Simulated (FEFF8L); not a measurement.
# Fine structure above the Hf L₃ edge of HfB₂

HfB₂, hexagonal, space group P6/mmm (No. 191), a = 3.140 Å and c = 3.480 Å. The EXAFS of the Hf atoms was computed with FEFF from the structure: scattering paths within 5.2 Å, amplitude factor 0.9. Left: the oscillations, weighted by k². Right: the size of their Fourier transform over k from 3 to 14.5 1/Å. Ticks at the foot mark the neighbours' distances.

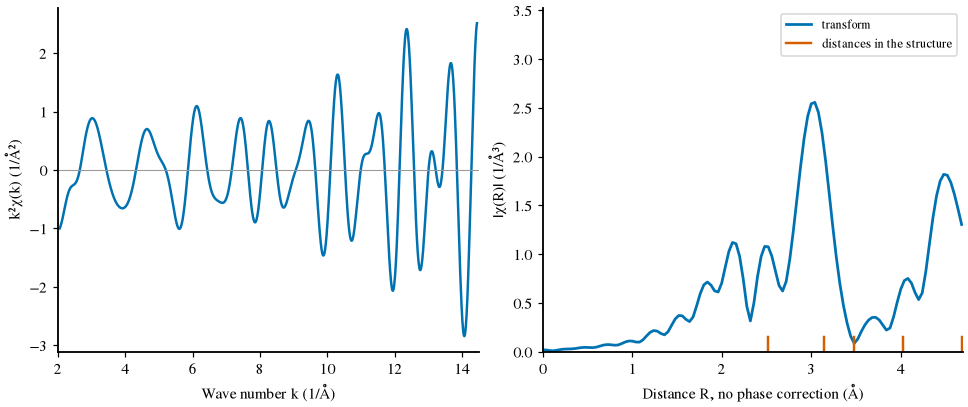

The nearest neighbours are 12 B at 2.51 Å, six Hf at 3.14 Å, two Hf at 3.48 Å and 12 B at 4.02 Å. The transform's peaks needn't stand at these distances: no phase correction is made, shells interfere, scattering over several neighbours adds peaks of its own, and a heavy neighbour alone can give two peaks. The highest peak lies at 3.03 Å. Thermal motion is put in for 10 K by a Debye model, whose Debye temperature of 400 K is assumed. As all pairs share one Debye temperature, stiff bonds come out too soft and soft ones too stiff.

Measured cost of this study's runs, whether or not they are used above (FEFF8L, HfB2, core hole full), all on 1 thread of Arm Neoverse N1, shared host:

| run | wall time |
| --- | --- |
| EXAFS paths | 15 s |
| EXAFS from stored paths | 0.17 s |

Each time is that of one step. Some steps read the files of earlier runs, which need not all be listed here.
